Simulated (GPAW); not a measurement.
# Bands of MoS₂ along high-symmetry lines

MoS₂ in the hexagonal space group P6̄m2, a = 3.184 Å and c = 17.335 Å. These bands were computed with LDA in GPAW (a plane-wave cutoff of 450 eV). Dots are the computed points. Zero is the top of the valence band.

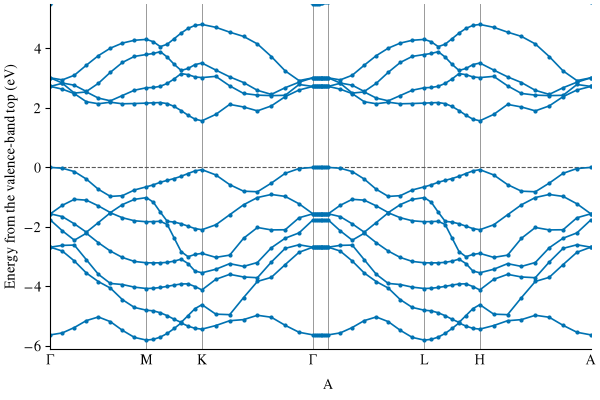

Along this path the valence-band top lies at Γ and A and the conduction-band bottom at K and H. The gap between them is 1.57 eV and indirect; the smallest vertical gap is 1.64 eV, at K and H. The uppermost set of filled bands, seven in number, spans 5.8 eV on these lines. LDA as a rule gives too small a gap, so the measured one is probably larger. Spin–orbit coupling isn't included.

Measured cost of this study's runs, whether or not they are used above (GPAW, LDA, MoS2, 3 atoms, cutoff 450 eV), all on 4 MPI ranks of Arm Neoverse V2, shared host:

| run | k-mesh | wall time |
| --- | --- | --- |
| SCF | 9×9×2 | 7.6 s |
| bands | – | 20 s |

Each time is that of one step. Some steps read the files of earlier runs, which need not all be listed here.
